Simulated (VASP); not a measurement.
# LaFePO seen along its three axes

LaFePO, tetragonal, space group P4/nmm (No. 129); a = 3.904 Å and c = 8.777 Å. This is the relaxed structure, by LDA+U in VASP.

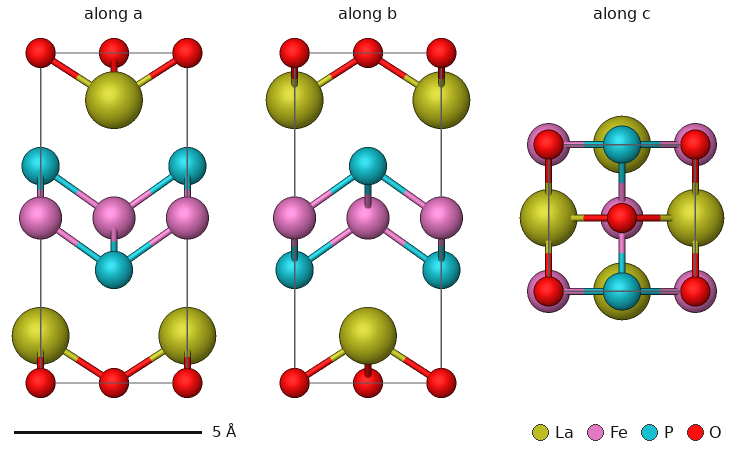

Down c the outline of the cell is a square, 3.90 Å on a side. The other two views show the cell's height c = 8.78 Å.

Atoms that lie behind one another merge in such a view: the 23 balls drawn show at 15 places down a, 15 places down b and 9 places down c.

Measured cost: 12 min on 4 MPI ranks of Intel Xeon Platinum 8488C (Sapphire Rapids), shared host (VASP, cell relaxation, LDA+U, spin-polarised, LaFePO, 8 atoms, k-mesh 6×6×3, cutoff 520 eV).
